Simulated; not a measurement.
## Molecular dynamics, with input and output: Sb2As (charge +1)

- system: Sb2As, charge +1
- method: RKS revPBE-d4/def2-SVP

The geometry comes from this level: PBE-D4/def2-TZVP. Figures and captions count atoms from 1; the log counts them from 0 in places.

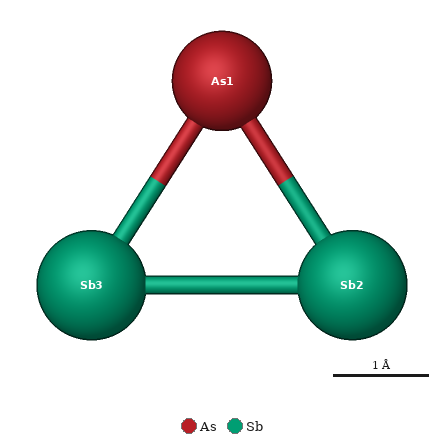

Fig. 1: The starting structure (ball-and-stick view, seen on its broad side; atoms are numbered from 1 in the order of the input). Sticks mark near contacts.

**Input**
```yaml
crystal:
  periodic: [false, false, false]
  atoms:
    - {symbol: As, position_ang: [0.285803, -1.011673, 0.974743]}
    - {symbol: Sb, position_ang: [-1.255135, 0.880938, 0.228061]}
    - {symbol: Sb, position_ang: [0.969332, 0.130735, -1.202795]}
basis:
  gaussian: {orbitals: def2-SVP}
total_charge: 1
hamiltonian: {xc: {name: revPBE}, dispersion: d4}
md: {timestep: 2 fs, n_steps: 15, ensemble: nve, temperature: 1500, initial_velocities: maxwell_boltzmann, seed: 523}
scf: {omitted_lower_state_checks: [starts]}
```

Command:
```bash
dft run in.yaml --threads 4 --pin off --events-out ev --progress --plain --max-ram 3916MiB
```

**Output**
```
Functional definition: revPBE
  name "revPBE"
  cite "Zhang & Yang, Phys. Rev. Lett. 80, 890 (1998) doi:10.1103/PhysRevLett.80.890"
  cite "Perdew, Burke & Ernzerhof, Phys. Rev. Lett. 77, 3865 (1996) doi:10.1103/PhysRevLett.77.3865"
  parameter kappa = 1.245
  parameter beta = 0.06672455060314922
  exchange = pbe_x(kappa = kappa, mu = beta*pi^2/3)
  correlation = pbe_c(beta = beta)
these checks for a lower state are left out or cut short: starts
995 factors; their error is unknown
mean field evaluation 1: about -73898.6264 eV, gradient 2.5e1 eV
mean field evaluation 2: about -73885.8368 eV, gradient 5.6e1 eV
mean field evaluation 4: about -73901.2206 eV, gradient 2.9e0 eV
mean field evaluation 8: about -73901.2544 eV, gradient 1.4e-1 eV
mean field evaluation 16: about -73901.2160 eV, gradient 5.4e-5 eV
mean field -73901.21602546 eV, -2715.8195968925 hartree, gradient 5.3e-5 eV, S^2 0.000000; 0 other end points of the search recorded, 0 dependent functions left out
the calculation of the forces begins
reference -73901.21606021 eV, -2715.8195981694 hartree; 39, 39 occupied and 45, 45 virtual orbitals, 995 factors
md step     0: t =     0.00 fs  T =  1500.0 K  F+E_penalty+E_count = -73901.50384108 eV  E_kin = 0.193890 eV  conserved = -73901.30995109 eV  (26 SCF iters)
these checks for a lower state are left out or cut short: starts, cluster_reference, orbital_swaps, neighbouring_geometries, increment
995 factors; their error is unknown
mean field -73901.20988304 eV, -2715.8193711627 hartree, gradient 7.9e-5 eV, S^2 0.000000; 0 other end points of the search recorded, 0 dependent functions left out
[... from here on the field's lines of each further geometry are left out, up to the last ...]
md step     1: t =     2.00 fs  T =  1453.3 K  F+E_penalty+E_count = -73901.49779927 eV  E_kin = 0.187853 eV  conserved = -73901.30994655 eV  (27 SCF iters)
md step     2: t =     4.00 fs  T =  1382.6 K  F+E_penalty+E_count = -73901.48865038 eV  E_kin = 0.178718 eV  conserved = -73901.30993240 eV  (27 SCF iters)
md step     3: t =     6.00 fs  T =  1290.2 K  F+E_penalty+E_count = -73901.47668014 eV  E_kin = 0.166772 eV  conserved = -73901.30990802 eV  (27 SCF iters)
md step     4: t =     8.00 fs  T =  1179.4 K  F+E_penalty+E_count = -73901.46232978 eV  E_kin = 0.152456 eV  conserved = -73901.30987408 eV  (27 SCF iters)
md step     5: t =    10.00 fs  T =  1054.9 K  F+E_penalty+E_count = -73901.44618772 eV  E_kin = 0.136356 eV  conserved = -73901.30983171 eV  (27 SCF iters)
md step     6: t =    12.00 fs  T =   922.1 K  F+E_penalty+E_count = -73901.42896976 eV  E_kin = 0.119187 eV  conserved = -73901.30978287 eV  (27 SCF iters)
md step     7: t =    14.00 fs  T =   787.2 K  F+E_penalty+E_count = -73901.41148610 eV  E_kin = 0.101756 eV  conserved = -73901.30973040 eV  (27 SCF iters)
md step     8: t =    16.00 fs  T =   657.0 K  F+E_penalty+E_count = -73901.39459629 eV  E_kin = 0.084919 eV  conserved = -73901.30967773 eV  (27 SCF iters)
md step     9: t =    18.00 fs  T =   537.9 K  F+E_penalty+E_count = -73901.37915523 eV  E_kin = 0.069526 eV  conserved = -73901.30962894 eV  (27 SCF iters)
md step    10: t =    20.00 fs  T =   436.1 K  F+E_penalty+E_count = -73901.36595247 eV  E_kin = 0.056365 eV  conserved = -73901.30958735 eV  (27 SCF iters)
md step    11: t =    22.00 fs  T =   356.6 K  F+E_penalty+E_count = -73901.35565437 eV  E_kin = 0.046098 eV  conserved = -73901.30955658 eV  (27 SCF iters)
md step    12: t =    24.00 fs  T =   303.4 K  F+E_penalty+E_count = -73901.34875042 eV  E_kin = 0.039211 eV  conserved = -73901.30953937 eV  (27 SCF iters)
md step    13: t =    26.00 fs  T =   278.3 K  F+E_penalty+E_count = -73901.34551290 eV  E_kin = 0.035976 eV  conserved = -73901.30953708 eV  (28 SCF iters)
md step    14: t =    28.00 fs  T =   281.8 K  F+E_penalty+E_count = -73901.34597514 eV  E_kin = 0.036425 eV  conserved = -73901.30954993 eV  (28 SCF iters)
the calculation of the forces begins
reference -73901.06191138 eV, -2715.8139333042 hartree; 39, 39 occupied and 45, 45 virtual orbitals, 995 factors
these checks for a lower state are left out or cut short: starts
995 factors; their error is unknown
mean field -73901.06187647 eV, -2715.8139320214 hartree, gradient 7.5e-5 eV, S^2 0.000000; 0 other end points of the search recorded, 0 dependent functions left out
the calculation of the forces begins
reference -73901.06191138 eV, -2715.8139333042 hartree; 39, 39 occupied and 45, 45 virtual orbitals, 995 factors
md step    15: t =    30.00 fs  T =   312.2 K  F+E_penalty+E_count = -73901.34992965 eV  E_kin = 0.040353 eV  conserved = -73901.30957644 eV  (13 SCF iters)
```

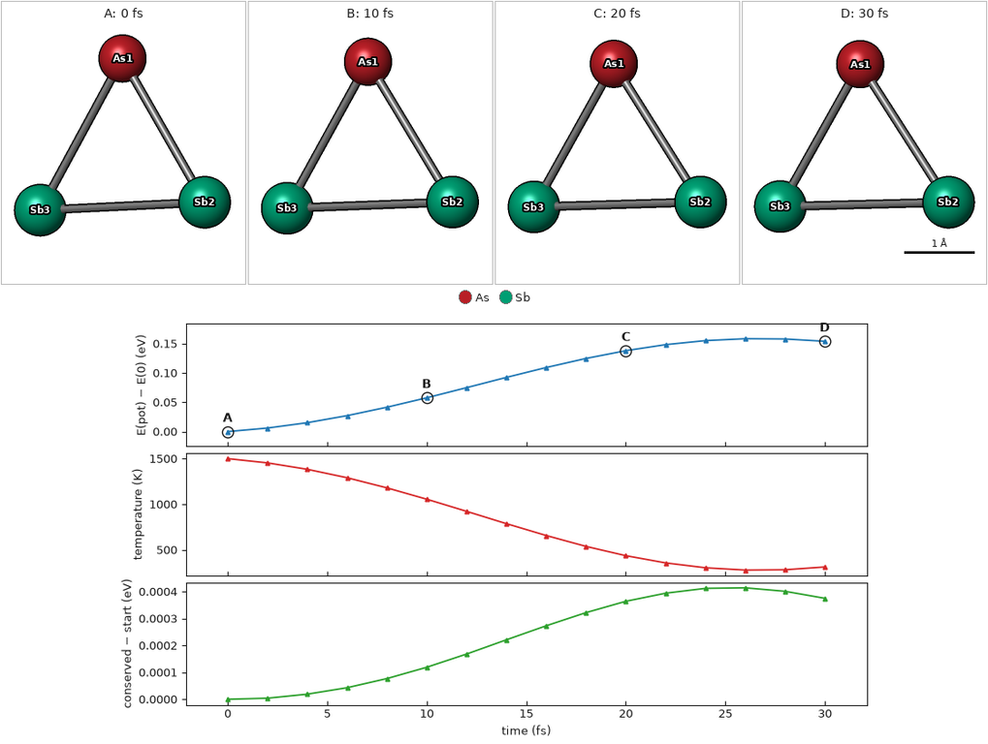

Fig. 2: Frames of the molecular dynamics (ball-and-stick, seen at a tilt) above the curves, on which the letters mark them. The trajectory kept here has 16 frames over 30 fs. The temperature starts at 1500 K, ranges from 278 to 1500 K and averages 395 K over the second half. The potential energy ends 0.154 eV above its first value. The conserved quantity stays within 0.00041 eV. After an unweighted best fit of the last frame on the first, the root-mean-square displacement is 0.07 Å.

```
Total energy: -73901.34996455 eV, -2715.8245190632 hartree
Atom 0 at     0.314607    -0.969910     0.891055 Å, force    -0.345476    -1.198038     1.886194 eV/Å
Atom 1 at    -1.295599     0.895764     0.252596 Å, force     0.096032     0.160872    -0.306401 eV/Å
Atom 2 at     0.992072     0.090212    -1.175834 Å, force     0.249444     1.037166    -1.579793 eV/Å
Dipole moment:    -0.061910     0.122897    -0.089312 e Å
Checks for a lower state left out: starts
```

**Trajectory as extended XYZ (Å, eV, eV/Å), 16 frames, from step=0 to step=15**
```
3
Properties=species:S:1:pos:R:3:forces:R:3 step=0 time_fs=0.0 energy=-73901.50384 temperature=1500.0
As    0.2858   -1.0117    0.9747    0.0752  -0.2663   0.2566
Sb   -1.2551    0.8809    0.2281   -0.3037   0.2229   0.0428
Sb    0.9693    0.1307   -1.2028    0.2284   0.0434  -0.2994
3
Properties=species:S:1:pos:R:3:forces:R:3 step=1 time_fs=2.0 energy=-73901.49780 temperature=1453.3
As    0.2879   -1.0058    0.9651    0.0613  -0.3941   0.4332
Sb   -1.2572    0.8812    0.2299   -0.3166   0.2591   0.0108
Sb    0.9701    0.1269   -1.1987    0.2553   0.1350  -0.4441
3
Properties=species:S:1:pos:R:3:forces:R:3 step=2 time_fs=4.0 energy=-73901.48865 temperature=1382.6
As    0.2901   -1.0001    0.9556    0.0437  -0.5218   0.6137
Sb   -1.2594    0.8815    0.2318   -0.3262   0.2922  -0.0208
Sb    0.9709    0.1231   -1.1948    0.2825   0.2295  -0.5929
3
Properties=species:S:1:pos:R:3:forces:R:3 step=3 time_fs=6.0 energy=-73901.47668 temperature=1290.2
As    0.2922   -0.9948    0.9465    0.0224  -0.6475   0.7955
Sb   -1.2616    0.8820    0.2337   -0.3318   0.3215  -0.0519
Sb    0.9719    0.1193   -1.1910    0.3094   0.3259  -0.7436
3
Properties=species:S:1:pos:R:3:forces:R:3 step=4 time_fs=8.0 energy=-73901.46233 temperature=1179.4
As    0.2944   -0.9897    0.9377   -0.0024  -0.7689   0.9758
Sb   -1.2640    0.8825    0.2356   -0.3326   0.3460  -0.0821
Sb    0.9729    0.1157   -1.1875    0.3350   0.4228  -0.8937
3
Properties=species:S:1:pos:R:3:forces:R:3 step=5 time_fs=10.0 energy=-73901.44619 temperature=1054.9
As    0.2966   -0.9850    0.9295   -0.0306  -0.8836   1.1512
Sb   -1.2665    0.8831    0.2374   -0.3278   0.3650  -0.1112
Sb    0.9740    0.1122   -1.1843    0.3584   0.5186  -1.0399
3
Properties=species:S:1:pos:R:3:forces:R:3 step=6 time_fs=12.0 energy=-73901.42897 temperature=922.1
As    0.2987   -0.9808    0.9219   -0.0617  -0.9891   1.3180
Sb   -1.2690    0.8839    0.2392   -0.3168   0.3776  -0.1390
Sb    0.9753    0.1088   -1.1814    0.3785   0.6115  -1.1790
3
Properties=species:S:1:pos:R:3:forces:R:3 step=7 time_fs=14.0 energy=-73901.41149 temperature=787.2
As    0.3009   -0.9771    0.9149   -0.0951  -1.0829   1.4725
Sb   -1.2717    0.8847    0.2410   -0.2991   0.3833  -0.1652
Sb    0.9767    0.1057   -1.1789    0.3942   0.6996  -1.3073
3
Properties=species:S:1:pos:R:3:forces:R:3 step=8 time_fs=16.0 energy=-73901.39460 temperature=657.0
As    0.3029   -0.9740    0.9087   -0.1301  -1.1626   1.6109
Sb   -1.2745    0.8857    0.2427   -0.2742   0.3816  -0.1897
Sb    0.9781    0.1027   -1.1768    0.4042   0.7810  -1.4212
3
Properties=species:S:1:pos:R:3:forces:R:3 step=9 time_fs=18.0 energy=-73901.37916 temperature=537.9
As    0.3049   -0.9714    0.9033   -0.1658  -1.2262   1.7295
Sb   -1.2773    0.8869    0.2443   -0.2419   0.3722  -0.2123
Sb    0.9798    0.1001   -1.1751    0.4076   0.8540  -1.5172
3
Properties=species:S:1:pos:R:3:forces:R:3 step=10 time_fs=20.0 energy=-73901.36595 temperature=436.1
As    0.3069   -0.9695    0.8989   -0.2012  -1.2717   1.8250
Sb   -1.2803    0.8881    0.2459   -0.2022   0.3550  -0.2331
Sb    0.9815    0.0976   -1.1740    0.4034   0.9167  -1.5920
3
Properties=species:S:1:pos:R:3:forces:R:3 step=11 time_fs=22.0 energy=-73901.35565 temperature=356.6
As    0.3087   -0.9683    0.8953   -0.2355  -1.2977   1.8947
Sb   -1.2833    0.8894    0.2474   -0.1552   0.3301  -0.2518
Sb    0.9834    0.0955   -1.1733    0.3907   0.9676  -1.6429
3
Properties=species:S:1:pos:R:3:forces:R:3 step=12 time_fs=24.0 energy=-73901.34875 temperature=303.4
As    0.3104   -0.9677    0.8927   -0.2678  -1.3033   1.9364
Sb   -1.2863    0.8909    0.2488   -0.1012   0.2977  -0.2685
Sb    0.9854    0.0937   -1.1731    0.3690   1.0057  -1.6679
3
Properties=species:S:1:pos:R:3:forces:R:3 step=13 time_fs=26.0 energy=-73901.34551 temperature=278.3
As    0.3120   -0.9678    0.8912   -0.2973  -1.2883   1.9489
Sb   -1.2894    0.8924    0.2502   -0.0409   0.2582  -0.2831
Sb    0.9875    0.0922   -1.1735    0.3382   1.0301  -1.6658
3
Properties=species:S:1:pos:R:3:forces:R:3 step=14 time_fs=28.0 energy=-73901.34598 temperature=281.8
As    0.3134   -0.9685    0.8906   -0.3233  -1.2529   1.9319
Sb   -1.2925    0.8941    0.2514    0.0252   0.2124  -0.2957
Sb    0.9898    0.0910   -1.1744    0.2982   1.0406  -1.6362
3
Properties=species:S:1:pos:R:3:forces:R:3 step=15 time_fs=30.0 energy=-73901.34993 temperature=312.2
As    0.3146   -0.9699    0.8911   -0.3455  -1.1980   1.8862
Sb   -1.2956    0.8958    0.2526    0.0960   0.1609  -0.3064
Sb    0.9921    0.0902   -1.1758    0.2494   1.0372  -1.5798
```

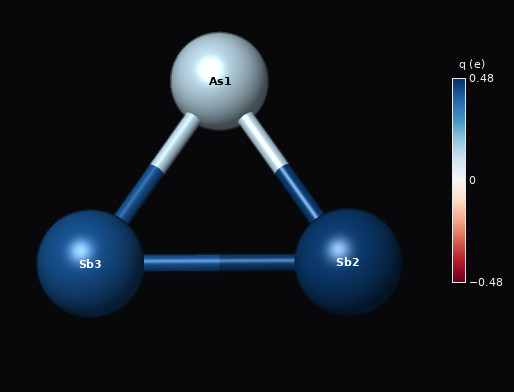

Fig. 3: Mulliken charges, as the colour of each atom (ball-and-stick view, seen at a tilt; atoms are numbered from 1 in the order of the input). By element: As +0.13 and Sb +0.42 to +0.46 e.

**Results in brief**

```tsv
quantity	value
outcome	finished
mean temperature over the second half	395 K
trajectory	15 steps, 30 fs
ensemble	nve
temperature in the input	1500 K
time step	2 fs
potential energy (last step)	−73901.3500 eV
mean-field energy (last step)	−73901.0619 eV
dispersion energy (last step)	−0.2881 eV
SCF solution under orbital rotations (last step)	stable
largest force (length of the vector) (last step)	2.261 eV/Å
hardware	4 threads of Intel Xeon @ 2.50GHz, 180 GiB of memory available, shared host
wall time	24 s (CPU time 67 s)
peak memory	0.36 GiB
```

**Remarks**

So short a trajectory is not equilibrated.
